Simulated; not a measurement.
# Lattice dynamics of YbH2 (Fm-3m)

Wanted: phonon frequencies of YbH2 (Fm-3m) and what follows from them.

Method: DFT PBEsol, scalar-relativistic, plane waves, PAW.

### Step 1. Set-up

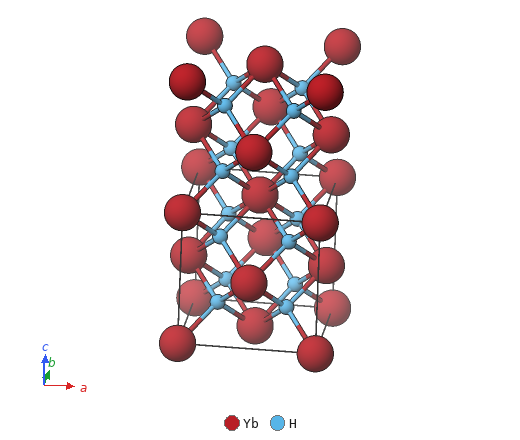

The starting structure, seen slightly off an axis (ytterbium red, hydrogen blue). 1×1×2 cells are drawn. This picture shows the conventional cell, with its axes. Some periodic images of atoms are drawn too.

### Step 2. Bringing the structure to rest

The cell and atoms are relaxed, since residual forces and stress would shift the frequencies.

File input.yaml:

```yaml
crystal:
  lattice:
    - [0.0, 2.63, 2.63]
    - [2.63, 0.0, 2.63]
    - [2.63, 2.63, 0.0]
  atoms:
    - { symbol: Yb, position: [0.0, 0.0, 0.0] }
    - { symbol: H, position: [0.25, 0.25, 0.25] }
    - { symbol: H, position: [0.75, 0.75, 0.75] }
kpoints:
  mp_grid: { grid: [14, 14, 14] }
hamiltonian:
  xc: pbesol
scf:
  occupations: { method: gaussian, width: 0.1 }
output:
  forces: true
  stress: true
  eigenvalues: true
  write_density: true
  write_potential: true
  elf: true
  volumetric_format: npy
relax:
  adjacent_minimum: "off"
  f_tol: 0.005
  max_steps: 80
  cell: { stress_tol: 0.05 }
```

Command:

```sh
$ dft run input.yaml --threads 8 --pin off --max-ram 14336MiB --backend cpu --events-out ev --progress --plain --runs-dir out
```

Numbers of over 12 decimals in the logs are rounded to 6 here.

What it wrote:

```text
Engine: dft, x86_64-unknown-linux-gnu
Pseudopotentials: kind: paw
Pseudopotential: Yb, paw, valence charge 24, recommended cutoff 420 eV (normal), Yb.paw
Pseudopotential: H, paw, valence charge 1, recommended cutoff 420 eV (normal), H.paw
Functional definition: PBEsol
  exchange = pbesol_x
  correlation = pbesol_c
Crystal: 3 atoms, lattice volume = 36.383 Å³
Basis set: ecut = 420 eV, 725 PW (Γ), exchange–correlation on 50×50×50 points (8 copies of the dense FFT grid, shifted against one another)
Bands: 17, of which v1, the nominal top of the filled ones, is band 13 counted from 1 (12 counted from 0)
Symmetry: 48 space group operations
Space group: Fm-3m (ITA 225), of the structure as read, at distance tolerance 3.3e-5 Å
k-points: 104 of 2744
Non-local potential: Yb, projectors of the file, l = 0: 3, l = 1: 2, l = 2: 2, l = 3: 3
Non-local potential: H, projectors of the file, l = 0: 2, l = 1: 1
PAW form: soft (Blöchl's): semilocal exchange-correlation on the pseudo side does not see the compensation charge
PAW frozen core: Yb, regenerated for the run's functional, and the local potential with it (the file was generated under x = pbe(κ = 0.804, μ = 0.219515), c = pbe(β = 0.066725))
PAW one-centre angular grid: Yb, 590 points (default); XC on 64 Gauss nodes
PAW one-centre angular grid: H, 110 points (default); XC on 64 Gauss nodes
Initial density: superposition of atomic densities (neutral atoms: chi_scale 0, normalization atom), corrected by the library's trained network
Initial wavefunctions: pseudopotential atomic-orbital guess
Functional: x = pbesol(κ = 0.804, μ = 0.123457), c = pbesol(β = 0.046)
SCF iter   1: F=—  HF=-13709.666406 eV  |F-HF|=—  |Δ(HF+E_count)|=         —  Δρ=8.45e-3  dr2=1.90e-2  ethr=1.77e-3  ⟨swp⟩=5.4  Hψ=8527  notcnv=0
preconditioner: auto → Kerker (q_TF=auto, 2.580 Å⁻¹)  [metal: Δε(μ)=0.017 eV  Ē_g=10.863 eV  σ=0.100 eV  W_gap=0.10  n_scr=14 (ndim 8)  ℏωp=30.2 eV  f_vac=0.000  D(μ)=1.77/eV (n_scr^D=14)]
SCF iter   2: F=—  HF=-13709.660754 eV  |F-HF|=—  |Δ(HF+E_count)|=   5.65e-3  Δρ=4.90e-3  dr2=7.05e-3  ethr=7.31e-5  ⟨swp⟩=1.8  Hψ=3457  notcnv=0
SCF iter   3: F=—  HF=-13709.658292 eV  |F-HF|=—  |Δ(HF+E_count)|=   2.46e-3  Δρ=5.36e-4  dr2=9.03e-5  ethr=2.71e-5  ⟨swp⟩=2.1  Hψ=2202  notcnv=0
SCF iter   4: F=—  HF=-13709.658333 eV  |F-HF|=—  |Δ(HF+E_count)|=   4.11e-5  Δρ=3.28e-4  dr2=2.58e-5  ethr=3.47e-7  ⟨swp⟩=2.1  Hψ=2919  notcnv=0
SCF iter   5: F=—  HF=-13709.658333 eV  |F-HF|=—  |Δ(HF+E_count)|=   1.70e-7  Δρ=1.39e-4  dr2=7.17e-6  ethr=9.94e-8  ⟨swp⟩=2.0  Hψ=2532  notcnv=0
SCF iter   6: F=—  HF=-13709.658334 eV  |F-HF|=—  |Δ(HF+E_count)|=   1.17e-6  Δρ=4.04e-5  dr2=7.04e-7  ethr=2.76e-8  ⟨swp⟩=2.4  Hψ=2799  notcnv=0
SCF iter   7: F=-13709.658334 eV  HF=-13709.658334 eV  |F-HF|=4.07e-8  |Δ(HF+E_count)|=   1.13e-8  Δρ=1.15e-5  dr2=7.47e-8  ethr=3.85e-10  ⟨swp⟩=10.5  Hψ=14694  notcnv=0
SCF 1 converged in 7 iterations: F = -13709.658334 eV  dr2 = 7.47e-8
  greatest PAW one-centre occupation: 0.997 electrons in one spin orbital (limit 2), on the Yb atom at site 0 (counted from 0), in its partial waves of l = 0
relax step   1: F+E_penalty+E_count = -13709.65833430 eV  Δ(F+E_penalty+E_count) = +0.000e0 eV  max|allowed force component| = 4.819e-20 eV/Å  Δτ_max = 0.0000 Å  P = -3.217 GPa  Ω = 36.383 Å³  (7 SCF iters, dr2 threshold 1.00e-7 eV, accepted)
Crystal: 3 atoms, lattice volume = 32.367 Å³
Basis set: ecut = 420 eV, 609 PW (Γ), exchange–correlation on 50×50×50 points (8 copies of the dense FFT grid, shifted against one another)
Initial density: handed on by an earlier stage of this run
Initial wavefunctions: those handed on with the density
SCF iter   1: F=—  HF=-13709.776134 eV  |F-HF|=—  |Δ(HF+E_count)|=         —  Δρ=6.48e-2  dr2=1.13e0  ethr=3.10e-3  ⟨swp⟩=5.6  Hψ=9926  notcnv=0
preconditioner: auto → Kerker (q_TF=auto, 2.630 Å⁻¹)  [metal: Δε(μ)=0.002 eV  Ē_g=10.957 eV  σ=0.100 eV  W_gap=0.01  n_scr=14 (ndim 8)  ℏωp=32.0 eV  f_vac=0.000  D(μ)=5.02/eV (n_scr^D=64)]
SCF iter   2: F=—  HF=-13709.692035 eV  |F-HF|=—  |Δ(HF+E_count)|=   8.41e-2  Δρ=2.85e-2  dr2=2.29e-1  ethr=3.10e-3  ⟨swp⟩=1.8  Hψ=2777  notcnv=0
SCF iter   3: F=—  HF=-13709.670480 eV  |F-HF|=—  |Δ(HF+E_count)|=   2.16e-2  Δρ=1.52e-2  dr2=7.18e-2  ethr=8.82e-4  ⟨swp⟩=2.0  Hψ=2470  notcnv=0  defer=1
SCF iter   4: F=—  HF=-13709.660650 eV  |F-HF|=—  |Δ(HF+E_count)|=   9.83e-3  Δρ=2.16e-3  dr2=2.07e-3  ethr=2.76e-4  ⟨swp⟩=1.7  Hψ=2247  notcnv=0  defer=1
SCF iter   5: F=—  HF=-13709.661121 eV  |F-HF|=—  |Δ(HF+E_count)|=   4.71e-4  Δρ=1.73e-3  dr2=8.62e-4  ethr=7.95e-6  ⟨swp⟩=2.0  Hψ=3850  notcnv=0  defer=3
SCF iter   6: F=—  HF=-13709.660960 eV  |F-HF|=—  |Δ(HF+E_count)|=   1.60e-4  Δρ=5.56e-4  dr2=1.11e-4  ethr=3.32e-6  ⟨swp⟩=1.7  Hψ=2399  notcnv=0  defer=3
SCF iter   7: F=—  HF=-13709.660938 eV  |F-HF|=—  |Δ(HF+E_count)|=   2.23e-5  Δρ=3.13e-4  dr2=2.38e-5  ethr=4.26e-7  ⟨swp⟩=2.0  Hψ=2943  notcnv=0  defer=3
SCF iter   8: F=—  HF=-13709.660934 eV  |F-HF|=—  |Δ(HF+E_count)|=   3.68e-6  Δρ=6.86e-5  dr2=1.04e-6  ethr=9.16e-8  ⟨swp⟩=1.9  Hψ=1903  notcnv=0  defer=3
SCF iter   9: F=—  HF=-13709.660934 eV  |F-HF|=—  |Δ(HF+E_count)|=   2.22e-7  Δρ=1.88e-5  dr2=1.11e-7  ethr=1.15e-9  ⟨swp⟩=12.1  Hψ=16482  notcnv=0
SCF iter  10: F=-13709.660934 eV  HF=-13709.660934 eV  |F-HF|=4.07e-8  |Δ(HF+E_count)|=   2.49e-7  Δρ=9.14e-6  dr2=2.69e-8  ethr=4.29e-10  ⟨swp⟩=11.0  Hψ=14897  notcnv=0
SCF 2 converged in 10 iterations: F = -13709.660934 eV  dr2 = 2.69e-8
  Residual-converged pass: ⟨swp⟩=1.0  Hψ=2189  notcnv=0  max |occ|·‖R‖ = 7.1e-9 eV (tolerance 1.0e-8 eV)  dr2=2.69e-8  dr2_onsite=9.02e-8  max |Δocc| = 5.1e-11
relax step   2: F+E_penalty+E_count = -13709.66093389 eV  Δ(F+E_penalty+E_count) = -2.600e-3 eV  max|allowed force component| = 1.988e-19 eV/Å  Δτ_max = 0.0000 Å  P = +3.968 GPa  Ω = 32.367 Å³  energy of the carried Pulay correction = +3.172e-3 eV  (10 SCF iters, dr2 threshold 3.00e-7 eV, rejected (line search))
Crystal: 3 atoms, lattice volume = 34.468 Å³
Basis set: ecut = 420 eV, 645 PW (Γ), exchange–correlation on 50×50×50 points (8 copies of the dense FFT grid, shifted against one another)
iter 1 solved again at ethr=1.04e-3 eV; its pass at ethr=3.10e-3 eV (dr2=2.71e-1 eV) is discarded
SCF iter   1: F=—  HF=-13709.718875 eV  |F-HF|=—  |Δ(HF+E_count)|=         —  Δρ=3.08e-2  dr2=2.77e-1  ethr=1.04e-3  ⟨swp⟩=1.1  Hψ=11667  notcnv=0
preconditioner: auto → Kerker (q_TF=auto, 2.603 Å⁻¹)  [metal: Δε(μ)=0.022 eV  Ē_g=11.196 eV  σ=0.100 eV  W_gap=0.12  n_scr=14 (ndim 8)  ℏωp=31.0 eV  f_vac=0.000  D(μ)=0.93/eV (n_scr^D=8)]
SCF iter   2: F=—  HF=-13709.687538 eV  |F-HF|=—  |Δ(HF+E_count)|=   3.13e-2  Δρ=1.05e-2  dr2=3.59e-2  ethr=1.04e-3  ⟨swp⟩=2.3  Hψ=2391  notcnv=0
SCF iter   3: F=—  HF=-13709.682573 eV  |F-HF|=—  |Δ(HF+E_count)|=   4.96e-3  Δρ=2.80e-3  dr2=3.57e-3  ethr=1.38e-4  ⟨swp⟩=1.2  Hψ=2741  notcnv=0
SCF iter   4: F=—  HF=-13709.681582 eV  |F-HF|=—  |Δ(HF+E_count)|=   9.91e-4  Δρ=8.22e-4  dr2=2.69e-4  ethr=1.37e-5  ⟨swp⟩=2.0  Hψ=2893  notcnv=0
SCF iter   5: F=—  HF=-13709.681739 eV  |F-HF|=—  |Δ(HF+E_count)|=   1.56e-4  Δρ=6.73e-4  dr2=1.61e-4  ethr=1.03e-6  ⟨swp⟩=2.0  Hψ=3124  notcnv=0
SCF iter   6: F=—  HF=-13709.681723 eV  |F-HF|=—  |Δ(HF+E_count)|=   1.58e-5  Δρ=2.68e-4  dr2=1.67e-5  ethr=6.18e-7  ⟨swp⟩=2.0  Hψ=2516  notcnv=0
SCF iter   7: F=—  HF=-13709.681719 eV  |F-HF|=—  |Δ(HF+E_count)|=   3.60e-6  Δρ=1.18e-4  dr2=3.74e-6  ethr=6.42e-8  ⟨swp⟩=2.0  Hψ=2543  notcnv=0
SCF iter   8: F=—  HF=-13709.681719 eV  |F-HF|=—  |Δ(HF+E_count)|=   3.35e-7  Δρ=1.25e-5  dr2=4.78e-8  ethr=1.44e-8  ⟨swp⟩=3.0  Hψ=3312  notcnv=0
SCF iter   9: F=—  HF=-13709.681719 eV  |F-HF|=—  |Δ(HF+E_count)|=   1.41e-7  Δρ=6.53e-6  dr2=1.46e-8  ethr=1.84e-10  ⟨swp⟩=1.8  Hψ=2180  notcnv=0
SCF iter  10: F=—  HF=-13709.681719 eV  |F-HF|=—  |Δ(HF+E_count)|=   1.36e-9  Δρ=8.66e-7  dr2=1.73e-10  ethr=5.61e-11  ⟨swp⟩=2.4  Hψ=2760  notcnv=0
SCF iter  11: F=—  HF=-13709.681719 eV  |F-HF|=—  |Δ(HF+E_count)|=  9.09e-12  Δρ=3.64e-7  dr2=3.80e-11  ethr=1.00e-12  ⟨swp⟩=7.4  Hψ=10184  notcnv=0
SCF iter  12: F=-13709.681719 eV  HF=-13709.681719 eV  |F-HF|=3.64e-12  |Δ(HF+E_count)|=  1.82e-12  Δρ=7.28e-8  dr2=1.52e-12  ethr=1.00e-12  ⟨swp⟩=6.0  Hψ=8479  notcnv=0
SCF 3 converged in 12 iterations: F = -13709.681719 eV  dr2 = 1.52e-12
relax step   3: F+E_penalty+E_count = -13709.68171865 eV  Δ(F+E_penalty+E_count) = -2.338e-2 eV  max|allowed force component| = 2.409e-19 eV/Å  Δτ_max = 0.0000 Å  P = -0.316 GPa  Ω = 34.468 Å³  energy of the carried Pulay correction = +1.468e-3 eV  (12 SCF iters, accepted)
[...]
relax step   4: F+E_penalty+E_count = -13709.68203252 eV  Δ(F+E_penalty+E_count) = -3.139e-4 eV  max|allowed force component| = 1.506e-19 eV/Å  Δτ_max = 0.0000 Å  P = -0.010 GPa  Ω = 34.294 Å³  energy of the carried Pulay correction = +1.604e-3 eV  (6 SCF iters, dr2 threshold 2.49e-7 eV, accepted)
Initial wavefunctions: pseudopotential atomic-orbital guess (no wavefunctions were taken with the density)
iter 1 solved again at ethr=2.53e-9 eV; its pass at ethr=3.10e-3 eV (dr2=6.57e-7 eV) is discarded
SCF iter   1: F=—  HF=-13709.680649 eV  |F-HF|=—  |Δ(HF+E_count)|=         —  Δρ=1.33e-4  dr2=6.75e-7  ethr=2.53e-9  ⟨swp⟩=5.6  Hψ=16716  notcnv=0
preconditioner: auto → Kerker (q_TF=auto, 2.605 Å⁻¹)  [metal: Δε(μ)=0.010 eV  Ē_g=11.043 eV  σ=0.100 eV  W_gap=0.06  n_scr=14 (ndim 8)  ℏωp=31.1 eV  f_vac=0.000  D(μ)=1.83/eV (n_scr^D=14)]
SCF iter   2: F=—  HF=-13709.680651 eV  |F-HF|=—  |Δ(HF+E_count)|=   1.04e-6  Δρ=7.70e-5  dr2=4.19e-7  ethr=2.53e-9  ⟨swp⟩=3.0  Hψ=3297  notcnv=0
SCF iter   3: F=—  HF=-13709.680651 eV  |F-HF|=—  |Δ(HF+E_count)|=   4.80e-7  Δρ=1.14e-5  dr2=4.20e-8  ethr=1.61e-9  ⟨swp⟩=2.0  Hψ=2708  notcnv=0
SCF iter   4: F=—  HF=-13709.680651 eV  |F-HF|=—  |Δ(HF+E_count)|=   3.56e-8  Δρ=2.42e-6  dr2=5.40e-10  ethr=1.61e-10  ⟨swp⟩=2.9  Hψ=3168  notcnv=0
SCF iter   5: F=—  HF=-13709.680651 eV  |F-HF|=—  |Δ(HF+E_count)|=  6.51e-10  Δρ=5.52e-7  dr2=1.34e-10  ethr=2.08e-12  ⟨swp⟩=2.1  Hψ=3193  notcnv=0
SCF iter   6: F=—  HF=-13709.680651 eV  |F-HF|=—  |Δ(HF+E_count)|=  1.09e-11  Δρ=2.60e-7  dr2=3.73e-11  ethr=1.00e-12  ⟨swp⟩=1.0  Hψ=1774  notcnv=0
SCF iter   7: F=-13709.680651 eV  HF=-13709.680651 eV  |F-HF|=1.82e-12  |Δ(HF+E_count)|=    0.00e0  Δρ=5.84e-8  dr2=1.37e-12  ethr=1.00e-12  ⟨swp⟩=6.7  Hψ=9120  notcnv=0
SCF 5 converged in 7 iterations: F = -13709.680651 eV  dr2 = 1.37e-12
relax step   5: F+E_penalty+E_count = -13709.68065104 eV  Δ(F+E_penalty+E_count) = +1.381e-3 eV  max|allowed force component| = 1.927e-19 eV/Å  Δτ_max = 0.0000 Å  P = -0.045 GPa  Ω = 34.294 Å³  stress off target by 4.46e-2 GPa  SCF on the basis re-selected at this cell (its energy is not comparable with the rows above)  (7 SCF iters)
basis re-selected at this cell: Δ(F+E_penalty+E_count) = +1.381e-3 eV, ΔP = -0.035 GPa vs the last step (what re-selecting the basis moved, of the pressure what is left beyond the Pulay correction that the steps carried, after the strain that the cell walked since its last selection, with what the two solves' SCF thresholds leave and, on support functions, any second-order correction that the steps lacked; it is no m [...]
SCF converged after 7 iterations
Free energy (F): -13709.680651 eV
Harris-Foulkes:  -13709.680651 eV  (|F-HF|=1.82e-12)
Internal energy: -13709.671470 eV  (E = F + TS)
E sigma→0 (E₀):  -13709.676061 eV
Entropy (-TS):   -0.009181 eV (-3.060 meV/atom)
Fermi energy:    11.288378 eV
--- Per-component energies (eV) ---
  E_band       = 29.177088
  E_kinetic    = 389.262151
  E_local      = -6042.556570  (includes V_loc(G=0)·N_el)
  E_nonlocal   = 544.780533
  E_hartree    = 2622.160921
  E_xc         = -183.435680
  E_vxc        = -230.684259  (∫ρ·V_xc dr)
  E_paw        = -7230.952078  (= ΣΔE_a)
  E_vpaw       = 124.055731  (= ΣTr[D̂ρ^β])
  E_aug_tail   = -0.002251  (compensation charges beyond the density's cutoff)
  E_ewald      = -3810.057690
  E_core_change = 1.129194  (= ΣΔE_core)
  E_smearing   = -0.009181  (= −TS)
  E_closure    = 0.000000  (closes the sum)
  Σ components = -13709.680651   (vs F -13709.680651, Δ=0.00e0)
--- Forces (eV/Å), atoms counted from 1 ---
  atom   1  Yb     0.00000000    -0.00000000    -0.00000000
  atom   2  H      0.00000000     0.00000000     0.00000000
  atom   3  H     -0.00000000    -0.00000000    -0.00000000
  max |Σ_I F_I| component: 7.23e-20 eV/Å
--- Stress (GPa, compression-positive) ---
       -0.044608      -0.000000      -0.000000
        0.000000      -0.044608       0.000000
       -0.000000       0.000000      -0.044608
  P = ⅓ Tr σ = -0.0446 GPa (-0.446 kbar)
--- Band table (eV; the first three rows and the last of 104) ---
  k-point 0: bands = [... 9 lower, 11.0770, 11.0770, 11.0770, 12.5142, 13.9552, 13.9552, 13.9552, 16.8432]
  k-point 1: bands = [... 9 lower, 11.0689, 11.0689, 11.0772, 12.1143, 14.0245, 14.0245, 14.5975, 16.7495]
  k-point 2: bands = [... 9 lower, 11.0485, 11.0485, 11.0777, 11.6308, 14.1924, 14.1924, 15.7430, 16.5658]
  k-point 103: bands = [... 9 lower, 10.9715, 11.0150, 11.0653, 11.0919, 11.3174, 14.2783, 18.7444, 18.8126]
--- Relaxed structure (4 steps of the walk, 3 accepted, 1 SCFs on fresh bases) ---
  F+E_penalty+E_count = -13709.68065104 eV   max|allowed force component| = 1.927e-19 eV/Å   (the final SCF, on the basis selected at the relaxed cell)
  cell:  # Å, volume = 34.2945 Å³
    - [0, 2.578684, 2.578684]
    - [2.578684, 0, 2.578684]
    - [2.578684, 2.578684, 0]
  atoms:
    - { symbol: Yb, position: [0, 0, 0] }
    - { symbol: H, position: [0.25, 0.25, 0.25] }
    - { symbol: H, position: [0.750000, 0.750000, 0.750000] }
```

Elapsed: 4 s, on 8 threads of Intel Xeon Platinum 8488C (Sapphire Rapids), shared host; peak memory 0.51 GiB; 24 s of CPU time.

The steps of the relaxation:

| step | energy less that of the first step (eV) | largest force component (eV/Å) | pressure (GPa) | volume (Å³) |
| --- | --- | --- | --- | --- |
| 1 | 0.0000 | 0.0000 | -3.22 | 36.38 |
| 2 | -0.0026 | 0.0000 | 3.97 | 32.37 |
| 3 | -0.0234 | 0.0000 | -0.32 | 34.47 |
| 4 | -0.0237 | 0.0000 | -0.01 | 34.29 |
| 5* | -0.0223 | 0.0000 | -0.04 | 34.29 |

Relaxation steps marked * repeat the geometry before them on a plane-wave basis chosen anew for their cell, so energy and pressure can jump there. Relaxation step 2 was tried and not accepted.

Forces are held to the 48 operations that the run works with; a distortion that breaks them can't arise in this run.

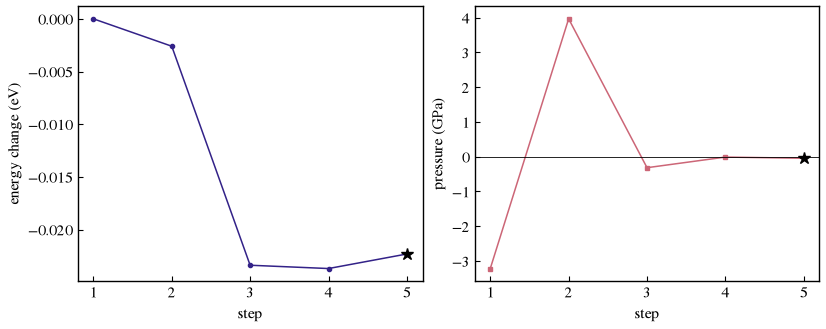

Energy and pressure along the relaxation. Stars mark steps on a basis chosen anew.

| conventional cell, symmetrised | before | after | change |
| --- | --- | --- | --- |
| a (Å) | 5.260 | 5.157 | -2.0 % |
| b (Å) | 5.260 | 5.157 | -2.0 % |
| c (Å) | 5.260 | 5.157 | -2.0 % |
| volume (Å³/atom) | 12.13 | 11.43 | -5.7 % |

Final coordinates:

```xyz
3
Lattice="0.0000 2.5787 2.5787 2.5787 0.0000 2.5787 2.5787 2.5787 0.0000" Properties=species:S:1:pos:R:3 pbc="T T T"
Yb    0.0000    0.0000    0.0000
H     1.2893    1.2893    1.2893
H     3.8680    3.8680    3.8680
```

Numbers from this step:

```yaml
pressure: -0.04461 GPa
volume_per_atom: 11.43 Å³
gap_on_the_k_mesh: 0 eV
```

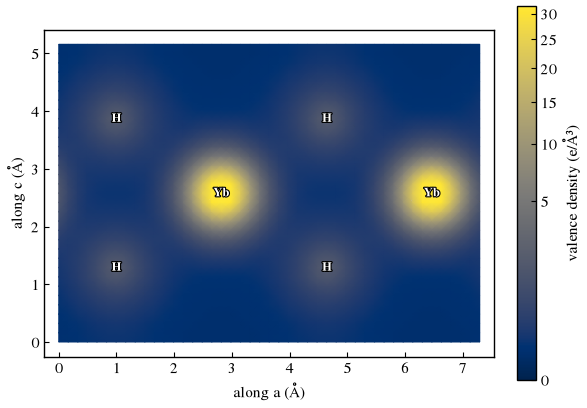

Valence density in the ac plane of a cell with a along [110], b along [-110] and c along [001] of the cube at fractional y = 0.500, with atoms of Yb and H within 0.2 Å of it. It is the smooth field of the valence electrons, not physical close to the nuclei. The map starts off the cell's origin, so that atoms lie inside it. The colour scale is stretched toward low values.

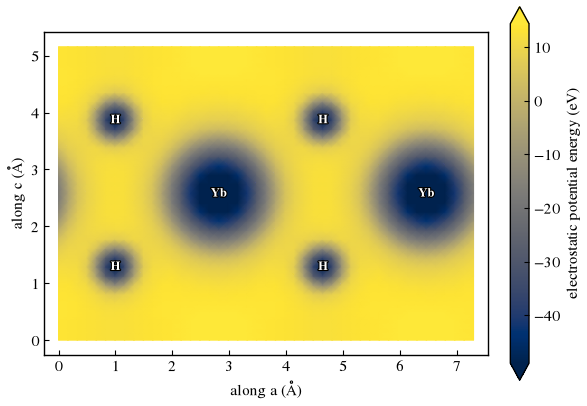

Electrostatic potential energy in the ac plane of a cell with a along [110], b along [-110] and c along [001] of the cube at fractional y = 0.500, with atoms of Yb and H within 0.2 Å of it. With pseudopotentials it is smooth inside the atoms' cores, unlike the true potential. The map starts off the cell's origin, so that atoms lie inside it.

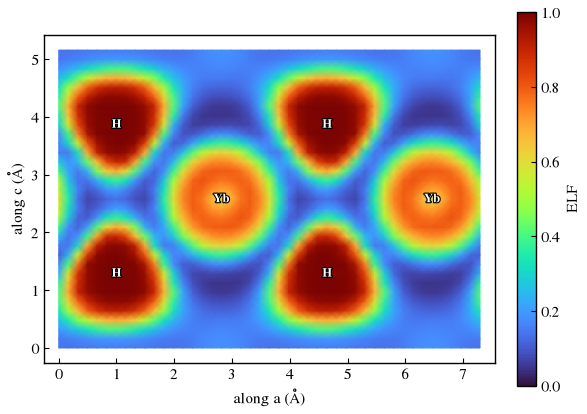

ELF in the ac plane of a cell with a along [110], b along [-110] and c along [001] of the cube at fractional y = 0.500, with atoms of Yb and H within 0.2 Å of it. It is the smooth field of the valence electrons, not physical close to the nuclei. The map starts off the cell's origin, so that atoms lie inside it.

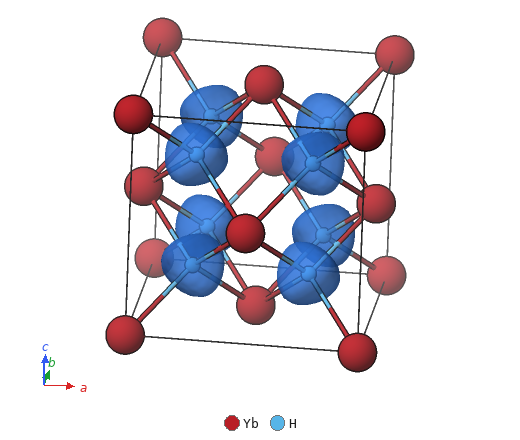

Surface of ELF = 0.85.

In this step the volume went from 12.13 to 11.43 Å³/atom.

[end of part 1 of 2]

[Logs are printed without paths, hosts, clocks, repeated set-up lines and the standing remarks that a program may print on its own settings, such as how far it seeks lower states.]

[Hosts, paths, dates, database ids (printed as entryN), source tags and the programs' standing remarks are cut or masked in the printed files.]
